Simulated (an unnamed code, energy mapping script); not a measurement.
# EuNiGe3: energy mapping under PBE+U (6 eV)

Aim: the exchange couplings of EuNiGe3 from the energies of a few collinear orders, and the ordering temperature that they give.

Program: the unnamed code. Level of theory: PBE with U = 6 eV on Eu f, ortho-atomic projectors; plane waves, U on orthogonalised atomic orbitals unless named otherwise, collinear spin, no spin–orbit coupling. Results are calculated unless marked as measured.

Experimental background.

For EuNiGe3, BaNiSn3-type tetragonal (polycrystalline sintered pellet), “Antiferromagnetism in EuNiGe3” (2012, arxiv:1211.3705) gives, by heat capacity: ordering temperature (Neel temperature) 13.6 K.

Most raw output is cut from this account.

## Step 1: Set-up

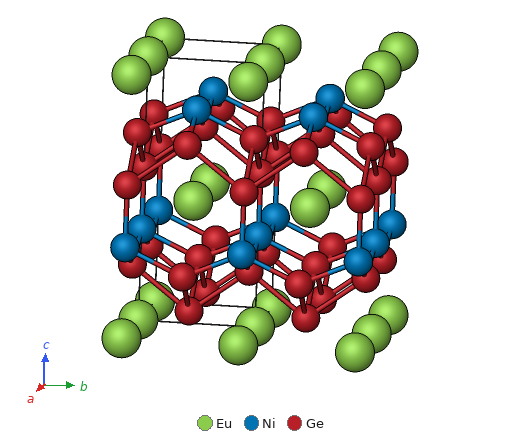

The starting structure, seen slightly off an axis (europium green, nickel blue, germanium red). 2×2×1 cells are drawn. This picture shows the conventional cell, with its axes. Some periodic images of atoms are drawn too.

The cell comes from a database of computed structures, and need not be the one that the compound takes in experiment.

The U corrects the self-interaction that lets semilocal functionals spread d and f electrons too far. Its value here is typed, not computed.

## Step 2: Which atoms carry moments

One run in the crystal's own cell, under PBE with U = 5.4 eV on Eu f and U = 5.4 eV on Ni d, ortho-atomic projectors, shows which elements keep a moment. Transition or f elements with 0.3 μB or more enter the spin model; moments induced on other atoms do not.

input.yaml reads:

```yaml
crystal:
  lattice:
    - [-2.16576158, 2.16576158, 4.90647987]
    - [2.16576158, -2.16576158, 4.90647987]
    - [2.16576158, 2.16576158, -4.90647987]
  atoms:
    - { symbol: Eu, position: [0.00163299, 0.00163299, 0.0], spin: 7.0 }
    - { symbol: Ni, position: [0.34593768, 0.34593768, 0.0], spin: 1.0 }
    - { symbol: Ge, position: [0.24737291, 0.74737291, 0.5] }
    - { symbol: Ge, position: [0.74737291, 0.24737291, 0.5] }
    - { symbol: Ge, position: [0.58318451, 0.58318451, 0.0] }
magnetization:
  spin_polarized: true
kpoints:
  mp_grid: { grid: [10, 10, 10] }
hamiltonian:
  xc: pbe
  hubbard:
    sites:
      - { species: Eu, l: f, u_eff: 5.4 }
      - { species: Ni, l: d, u_eff: 5.4 }
    projectors: ortho-atomic
scf:
  occupations: { method: fermi_dirac, width: 0.1 }
output:
  eigenvalues: true
```

Command:

```bash
> dft run input.yaml --threads 4 --pin off --max-ram 8192MiB --backend cpu --events-out ev --progress --plain --runs-dir out
```

Run time: 66 s. Hardware: 4 threads of Arm Neoverse V1, shared host; peak memory 1.1 GiB.

Spin moment in the sphere by atom:

```csv
atom,spin moment in the sphere (μB)
Eu1,6.87
Ni2,-0.02
Ge3,-0.01
Ge4,-0.01
Ge5,-0.01
```

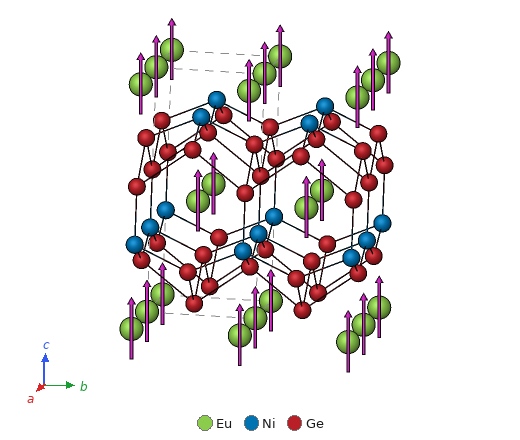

Spin moment in the sphere as arrows, the longest 6.87 μB. Up and down stand for the sign. Arrows give size and sign along the axis of quantisation, drawn up and down the page. 2×2×1 conventional cells are drawn. Some periodic images of atoms are drawn too.

The run ends ferromagnetic; Eu carries the moments.

## Step 3: Seed run in the crystal's own cell

A corrected shell can settle in several orbital fillings. One parallel run, with an occupation width a fifth wider than the orders use, therefore is to supply the occupation matrices. All orders start from them.

input.yaml reads:

```yaml
crystal:
  lattice:
    - [-2.16576158, 2.16576158, 4.90647987]
    - [2.16576158, -2.16576158, 4.90647987]
    - [2.16576158, 2.16576158, -4.90647987]
  atoms:
    - { symbol: Eu, position: [0.00163299, 0.00163299, 0.0], spin: 7.0 }
    - { symbol: Ni, position: [0.34593768, 0.34593768, 0.0] }
    - { symbol: Ge, position: [0.24737291, 0.74737291, 0.5] }
    - { symbol: Ge, position: [0.74737291, 0.24737291, 0.5] }
    - { symbol: Ge, position: [0.58318451, 0.58318451, 0.0] }
magnetization:
  spin_polarized: true
kpoints:
  mp_grid: { grid: [10, 10, 10] }
hamiltonian:
  xc: pbe
  hubbard:
    sites: [{ species: Eu, l: f, u_eff: 6.0 }]
    projectors: ortho-atomic
scf:
  occupations: { method: fermi_dirac, width: 0.12 }
output:
  eigenvalues: true
```

It took 1.7 min on 4 threads; peak memory 1.2 GiB; 6.4 min of CPU time.

Numbers from this step:

```
final state                       : ferromagnetic
electrons in the corrected shells : 6.935 e
largest moment                    : 6.885 μB
```

## Step 4: Run 1 (parallel; cell A, 10 atoms)

Each cell gets its own parallel run on the same mesh, so that most of the mesh error cancels in the differences.

input.yaml reads:

```yaml
crystal:
  lattice:
    - [4.33152316, 0.0, 0.0]
    - [2.16576158, -2.16576158, -4.90647987]
    - [2.16576158, 6.49728474, -4.90647987]
  atoms:
    - { symbol: Eu, position: [0.00163299, 0.997550515, 0.999183505], spin: 7.0 }
    - { symbol: Eu, position: [0.00163299, 0.497550515, 0.499183505], spin: 7.0 }
    - { symbol: Ni, position: [0.34593768, 0.48109348, 0.82703116] }
    - { symbol: Ni, position: [0.34593768, 0.98109348, 0.32703116] }
    - { symbol: Ge, position: [0.74737291, 0.628940635, 0.876313545] }
    - { symbol: Ge, position: [0.74737291, 0.128940635, 0.376313545] }
    - { symbol: Ge, position: [0.24737291, 0.378940635, 0.126313545] }
    - { symbol: Ge, position: [0.24737291, 0.878940635, 0.626313545] }
    - { symbol: Ge, position: [0.58318451, 0.125223235, 0.708407745] }
    - { symbol: Ge, position: [0.58318451, 0.625223235, 0.208407745] }
magnetization:
  spin_polarized: true
kpoints:
  mp_grid: { grid: [8, 8, 8] }
hamiltonian:
  xc: pbe
  hubbard:
    sites:
      - { species: Eu, l: f, u_eff: 6.0 }
      - { site: 0, l: f, u_eff: 6.0, starting_ns: [{ spin: up, occupation_matrix: eu1_major }, { spin: down, occupation_matrix: eu1_minor }] }
      - { site: 1, l: f, u_eff: 6.0, starting_ns: [{ spin: up, occupation_matrix: eu1_major }, { spin: down, occupation_matrix: eu1_minor }] }
    projectors: ortho-atomic
    occupation_matrices:
      eu1_major:
        matrix:
          - [0.991, 0.0, 0.0, 0.0, 0.0, 0.0, 0.0]
          - [0.0, 0.989, 0.0, 0.0, 0.0, -0.004, 0.0]
          - [0.0, 0.0, 0.989, 0.0, 0.0, 0.0, 0.004]
          - [0.0, 0.0, 0.0, 0.99, 0.0, 0.0, 0.0]
          - [0.0, 0.0, 0.0, 0.0, 0.986, 0.0, 0.0]
          - [0.0, -0.004, 0.0, 0.0, 0.0, 0.989, 0.0]
          - [0.0, 0.0, 0.004, 0.0, 0.0, 0.0, 0.989]
      eu1_minor:
        matrix:
          - [0.002, 0.0, 0.0, 0.0, 0.0, 0.0, 0.0]
          - [0.0, 0.002, 0.0, 0.0, 0.0, 0.0, 0.0]
          - [0.0, 0.0, 0.002, 0.0, 0.0, 0.0, 0.0]
          - [0.0, 0.0, 0.0, 0.003, 0.0, 0.0, 0.0]
          - [0.0, 0.0, 0.0, 0.0, 0.002, 0.0, 0.0]
          - [0.0, 0.0, 0.0, 0.0, 0.0, 0.002, 0.0]
          - [0.0, 0.0, 0.0, 0.0, 0.0, 0.0, 0.002]
scf:
  occupations: { method: fermi_dirac, width: 0.1 }
output:
  eigenvalues: true
  write_density: true
  write_potential: true
  elf: true
  volumetric_format: npy
```

It took 7 min on 4 threads; peak memory 4.2 GiB; 27 min of CPU time.

Spin moment in the sphere by atom:

```csv
atom,spin moment in the sphere (μB)
Eu1,6.89
Eu2,6.89
Ni3,-0.03
Ni4,-0.03
Ge5,-0.01
Ge6,-0.01
Ge7,-0.01
Ge8,-0.01
Ge9,-0.01
Ge10,-0.01
```

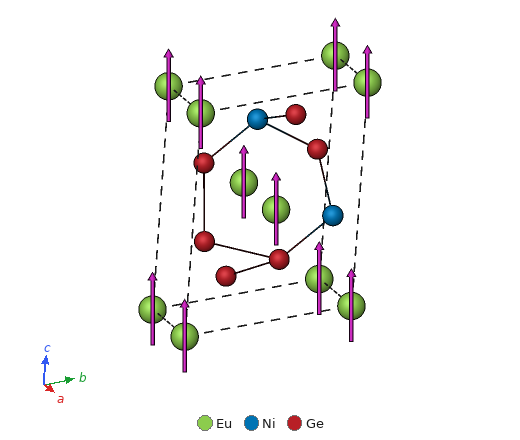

Spin moment in the sphere as arrows, the longest 6.89 μB. Up and down stand for the sign. Arrows give size and sign along the axis of quantisation, drawn up and down the page. Some periodic images of atoms are drawn too.

The run ends ferromagnetic.

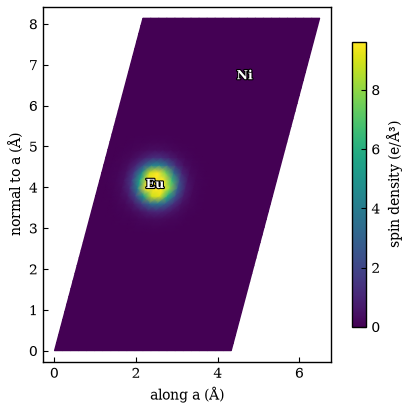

Spin density in the ac plane at fractional y = 0.481, with atoms of Eu and Ni within 0.2 Å of it. The map starts off the cell's origin, so that atoms lie inside it.

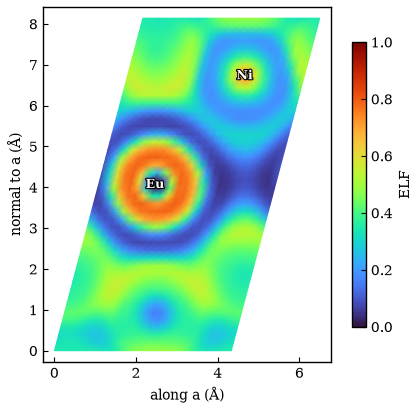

ELF in the ac plane at fractional y = 0.481, with atoms of Eu and Ni within 0.2 Å of it. It is the smooth field of the valence electrons, not physical close to the nuclei. The map starts off the cell's origin, so that atoms lie inside it.

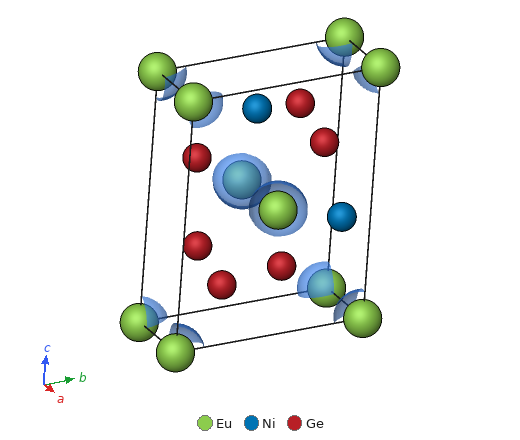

Surface of ELF = 0.71.

## Step 5: Compensated +− start in cell A (10 atoms)

This order reverses 2 of the 4 neighbours at 4.33 Å, 4 of the 8 neighbours at 5.78 Å and 4 of the 4 neighbours at 6.13 Å, counted for an average magnetic atom.

Edit input.yaml of step 4 so:

```diff
@@ -7,3 +7,3 @@
     - { symbol: Eu, position: [0.00163299, 0.997550515, 0.999183505], spin: 7.0 }
-    - { symbol: Eu, position: [0.00163299, 0.497550515, 0.499183505], spin: 7.0 }
+    - { symbol: Eu, position: [0.00163299, 0.497550515, 0.499183505], spin: -7.0 }
     - { symbol: Ni, position: [0.34593768, 0.48109348, 0.82703116] }
@@ -26,3 +26,3 @@
       - { site: 0, l: f, u_eff: 6.0, starting_ns: [{ spin: up, occupation_matrix: eu1_major }, { spin: down, occupation_matrix: eu1_minor }] }
-      - { site: 1, l: f, u_eff: 6.0, starting_ns: [{ spin: up, occupation_matrix: eu1_major }, { spin: down, occupation_matrix: eu1_minor }] }
+      - { site: 1, l: f, u_eff: 6.0, starting_ns: [{ spin: up, occupation_matrix: eu1_minor }, { spin: down, occupation_matrix: eu1_major }] }
     projectors: ortho-atomic
```

Elapsed: 3.4 min, on 4 threads; peak memory 3.8 GiB.

Spin moment in the sphere by atom:

```csv
atom,spin moment in the sphere (μB)
Eu1,6.89
Eu2,-6.89
Ni3,0.00
Ni4,0.00
Ge5,0.00
Ge6,0.00
Ge7,0.00
Ge8,0.00
Ge9,0.00
Ge10,0.00
```

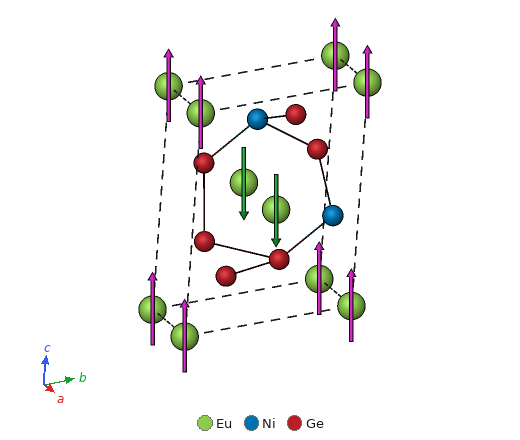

Spin moment in the sphere as arrows, the longest 6.89 μB. Up and down stand for the sign. Arrows give size and sign along the axis of quantisation, drawn up and down the page. The two directions have two colours. Some periodic images of atoms are drawn too.

The run ends antiferromagnetic, 0.40 meV a magnetic atom below the parallel order of its cell (energies taken at zero occupation width, not the printed F).

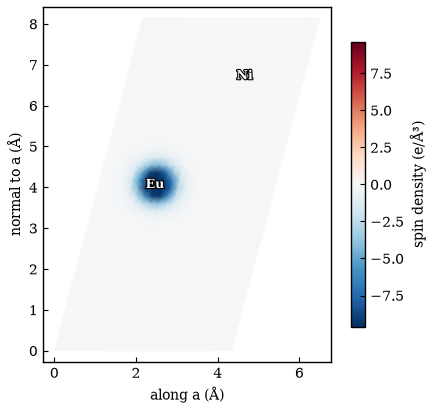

Spin density in the ac plane at fractional y = 0.481, with atoms of Eu and Ni within 0.2 Å of it. The map starts off the cell's origin, so that atoms lie inside it.

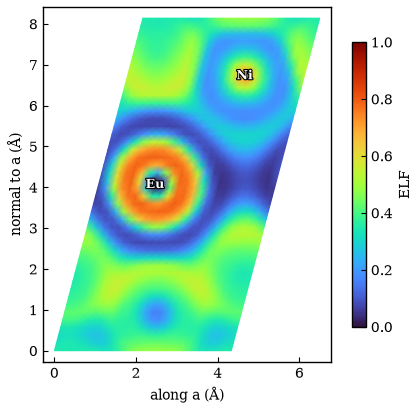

ELF in the ac plane at fractional y = 0.481, with atoms of Eu and Ni within 0.2 Å of it. It is the smooth field of the valence electrons, not physical close to the nuclei. The map starts off the cell's origin, so that atoms lie inside it.

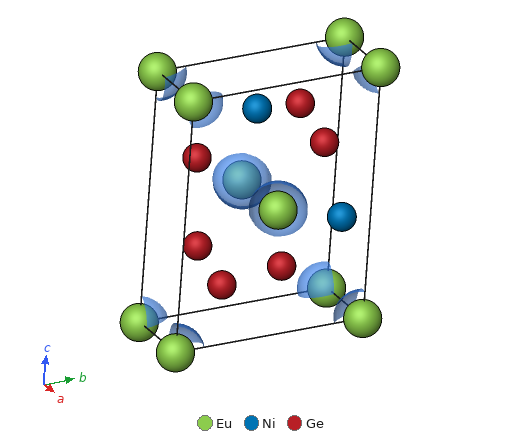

Surface of ELF = 0.71.

## Step 6: Order 3: parallel, cell B of 10 atoms

A new cell needs its own zero of energy.

This run holds the same structure in another cell (b 5.784 → 4.332 Å, c 8.425 → 9.813 Å, α 72.5 → 90.0°, β 75.1 → 90.0°, γ 68.0 → 90.0°).

input.yaml reads:

```yaml
crystal:
  lattice:
    - [0.0, -4.33152316, 0.0]
    - [-4.33152316, 0.0, 0.0]
    - [0.0, 0.0, -9.81295974]
  atoms:
    - { symbol: Eu, position: [0.5, 0.5, 0.49836701], spin: 7.0 }
    - { symbol: Eu, position: [0.0, 0.0, 0.99836701], spin: 7.0 }
    - { symbol: Ni, position: [0.5, 0.5, 0.15406232] }
    - { symbol: Ni, position: [0.0, 0.0, 0.65406232] }
    - { symbol: Ge, position: [0.5, 0.0, 0.25262709] }
    - { symbol: Ge, position: [0.0, 0.5, 0.75262709] }
    - { symbol: Ge, position: [0.0, 0.5, 0.25262709] }
    - { symbol: Ge, position: [0.5, 0.0, 0.75262709] }
    - { symbol: Ge, position: [0.5, 0.5, 0.91681549] }
    - { symbol: Ge, position: [0.0, 0.0, 0.41681549] }
magnetization:
  spin_polarized: true
kpoints:
  mp_grid: { grid: [7, 7, 3] }
hamiltonian:
  xc: pbe
  hubbard:
    sites:
      - { species: Eu, l: f, u_eff: 6.0 }
      - { site: 0, l: f, u_eff: 6.0, starting_ns: [{ spin: up, occupation_matrix: eu1_major }, { spin: down, occupation_matrix: eu1_minor }] }
      - { site: 1, l: f, u_eff: 6.0, starting_ns: [{ spin: up, occupation_matrix: eu1_major }, { spin: down, occupation_matrix: eu1_minor }] }
    projectors: ortho-atomic
    occupation_matrices:
      eu1_major:
        matrix:
          - [0.991, 0.0, 0.0, 0.0, 0.0, 0.0, 0.0]
          - [0.0, 0.989, 0.0, 0.0, 0.0, -0.004, 0.0]
          - [0.0, 0.0, 0.989, 0.0, 0.0, 0.0, 0.004]
          - [0.0, 0.0, 0.0, 0.99, 0.0, 0.0, 0.0]
          - [0.0, 0.0, 0.0, 0.0, 0.986, 0.0, 0.0]
          - [0.0, -0.004, 0.0, 0.0, 0.0, 0.989, 0.0]
          - [0.0, 0.0, 0.004, 0.0, 0.0, 0.0, 0.989]
      eu1_minor:
        matrix:
          - [0.002, 0.0, 0.0, 0.0, 0.0, 0.0, 0.0]
          - [0.0, 0.002, 0.0, 0.0, 0.0, 0.0, 0.0]
          - [0.0, 0.0, 0.002, 0.0, 0.0, 0.0, 0.0]
          - [0.0, 0.0, 0.0, 0.003, 0.0, 0.0, 0.0]
          - [0.0, 0.0, 0.0, 0.0, 0.002, 0.0, 0.0]
          - [0.0, 0.0, 0.0, 0.0, 0.0, 0.002, 0.0]
          - [0.0, 0.0, 0.0, 0.0, 0.0, 0.0, 0.002]
scf:
  occupations: { method: fermi_dirac, width: 0.1 }
output:
  eigenvalues: true
```

It took 60 s on 4 threads; peak memory 1.1 GiB.

The run ends ferromagnetic. For each magnetic atom its energy differs from the parallel run of the first cell by 1.28 meV, an error that one common reference would have brought in.

## Step 7: Compensated +− start in cell B (10 atoms)

This order reverses 0 of the 4 neighbours at 4.33 Å, 8 of the 8 neighbours at 5.78 Å and 0 of the 4 neighbours at 6.13 Å, counted for an average magnetic atom.

Edit input.yaml of step 6 so:

```diff
@@ -7,3 +7,3 @@
     - { symbol: Eu, position: [0.5, 0.5, 0.49836701], spin: 7.0 }
-    - { symbol: Eu, position: [0.0, 0.0, 0.99836701], spin: 7.0 }
+    - { symbol: Eu, position: [0.0, 0.0, 0.99836701], spin: -7.0 }
     - { symbol: Ni, position: [0.5, 0.5, 0.15406232] }
@@ -26,3 +26,3 @@
       - { site: 0, l: f, u_eff: 6.0, starting_ns: [{ spin: up, occupation_matrix: eu1_major }, { spin: down, occupation_matrix: eu1_minor }] }
-      - { site: 1, l: f, u_eff: 6.0, starting_ns: [{ spin: up, occupation_matrix: eu1_major }, { spin: down, occupation_matrix: eu1_minor }] }
+      - { site: 1, l: f, u_eff: 6.0, starting_ns: [{ spin: up, occupation_matrix: eu1_minor }, { spin: down, occupation_matrix: eu1_major }] }
     projectors: ortho-atomic
```

The job ended after 27 s (4 threads; peak memory 1 GiB).

The run ends antiferromagnetic, 1.30 meV a magnetic atom below the parallel order of its cell (energies taken at zero occupation width, not the printed F).

## Step 8: Order 5: parallel, cell C of 10 atoms

This run holds the same structure in another cell (a 4.332 → 5.784 Å, b 4.332 → 5.784 Å, c 9.813 → 6.126 Å, γ 90.0 → 116.1°).

input.yaml reads:

```yaml
crystal:
  lattice:
    - [2.16576158, -2.16576158, -4.90647987]
    - [2.16576158, -2.16576158, 4.90647987]
    - [-4.33152316, -4.33152316, 0.0]
  atoms:
    - { symbol: Eu, position: [0.49836701, 0.50163299, 0.5], spin: 7.0 }
    - { symbol: Eu, position: [0.99836701, 0.00163299, 0.0], spin: 7.0 }
    - { symbol: Ni, position: [0.15406232, 0.84593768, 0.5] }
    - { symbol: Ni, position: [0.65406232, 0.34593768, 0.0] }
    - { symbol: Ge, position: [0.50262709, 0.99737291, 0.25] }
    - { symbol: Ge, position: [0.00262709, 0.49737291, 0.75] }
    - { symbol: Ge, position: [0.00262709, 0.49737291, 0.25] }
    - { symbol: Ge, position: [0.50262709, 0.99737291, 0.75] }
    - { symbol: Ge, position: [0.91681549, 0.08318451, 0.5] }
    - { symbol: Ge, position: [0.41681549, 0.58318451, 0.0] }
magnetization:
  spin_polarized: true
kpoints:
  mp_grid: { grid: [6, 6, 5] }
hamiltonian:
  xc: pbe
  hubbard:
    sites:
      - { species: Eu, l: f, u_eff: 6.0 }
      - { site: 0, l: f, u_eff: 6.0, starting_ns: [{ spin: up, occupation_matrix: eu1_major }, { spin: down, occupation_matrix: eu1_minor }] }
      - { site: 1, l: f, u_eff: 6.0, starting_ns: [{ spin: up, occupation_matrix: eu1_major }, { spin: down, occupation_matrix: eu1_minor }] }
    projectors: ortho-atomic
    occupation_matrices:
      eu1_major:
        matrix:
          - [0.991, 0.0, 0.0, 0.0, 0.0, 0.0, 0.0]
          - [0.0, 0.989, 0.0, 0.0, 0.0, -0.004, 0.0]
          - [0.0, 0.0, 0.989, 0.0, 0.0, 0.0, 0.004]
          - [0.0, 0.0, 0.0, 0.99, 0.0, 0.0, 0.0]
          - [0.0, 0.0, 0.0, 0.0, 0.986, 0.0, 0.0]
          - [0.0, -0.004, 0.0, 0.0, 0.0, 0.989, 0.0]
          - [0.0, 0.0, 0.004, 0.0, 0.0, 0.0, 0.989]
      eu1_minor:
        matrix:
          - [0.002, 0.0, 0.0, 0.0, 0.0, 0.0, 0.0]
          - [0.0, 0.002, 0.0, 0.0, 0.0, 0.0, 0.0]
          - [0.0, 0.0, 0.002, 0.0, 0.0, 0.0, 0.0]
          - [0.0, 0.0, 0.0, 0.003, 0.0, 0.0, 0.0]
          - [0.0, 0.0, 0.0, 0.0, 0.002, 0.0, 0.0]
          - [0.0, 0.0, 0.0, 0.0, 0.0, 0.002, 0.0]
          - [0.0, 0.0, 0.0, 0.0, 0.0, 0.0, 0.002]
scf:
  occupations: { method: fermi_dirac, width: 0.1 }
output:
  eigenvalues: true
```

Run time: 95 s. Hardware: 4 threads; peak memory 1.6 GiB; 6.2 min of CPU time.

The run ends ferromagnetic. For each magnetic atom its energy differs from the parallel run of the first cell by 2.41 meV, an error that one common reference would have brought in.

## Step 9: Order 6: compensated +−, cell C of 10 atoms

This order reverses 4 of the 4 neighbours at 4.33 Å, 4 of the 8 neighbours at 5.78 Å and 0 of the 4 neighbours at 6.13 Å, counted for an average magnetic atom.

Edit input.yaml of step 8 so:

```diff
@@ -7,3 +7,3 @@
     - { symbol: Eu, position: [0.49836701, 0.50163299, 0.5], spin: 7.0 }
-    - { symbol: Eu, position: [0.99836701, 0.00163299, 0.0], spin: 7.0 }
+    - { symbol: Eu, position: [0.99836701, 0.00163299, 0.0], spin: -7.0 }
     - { symbol: Ni, position: [0.15406232, 0.84593768, 0.5] }
@@ -26,3 +26,3 @@
       - { site: 0, l: f, u_eff: 6.0, starting_ns: [{ spin: up, occupation_matrix: eu1_major }, { spin: down, occupation_matrix: eu1_minor }] }
-      - { site: 1, l: f, u_eff: 6.0, starting_ns: [{ spin: up, occupation_matrix: eu1_major }, { spin: down, occupation_matrix: eu1_minor }] }
+      - { site: 1, l: f, u_eff: 6.0, starting_ns: [{ spin: up, occupation_matrix: eu1_minor }, { spin: down, occupation_matrix: eu1_major }] }
     projectors: ortho-atomic
```

Run time: 1.7 min. Hardware: 4 threads; peak memory 1.6 GiB; 6.7 min of CPU time.

The run ends antiferromagnetic, 0.67 meV a magnetic atom above the parallel order of its cell (energies taken at zero occupation width, not the printed F).

[end of part 1 of 2]

[Logs and program files are shortened in this print: banners, set-up blocks, solver, clock and traceback lines can be left out without a mark of their own.]

[Logs are printed without paths, hosts, clocks, repeated set-up lines and the standing remarks that a program may print on its own settings, such as how far it seeks lower states.]

[Hosts, paths, dates, database ids (printed as entryN), source tags and the programs' standing remarks are cut or masked in the printed files.]

[Where a cell is said to come from a database of computed structures, the database is the Materials Project.]
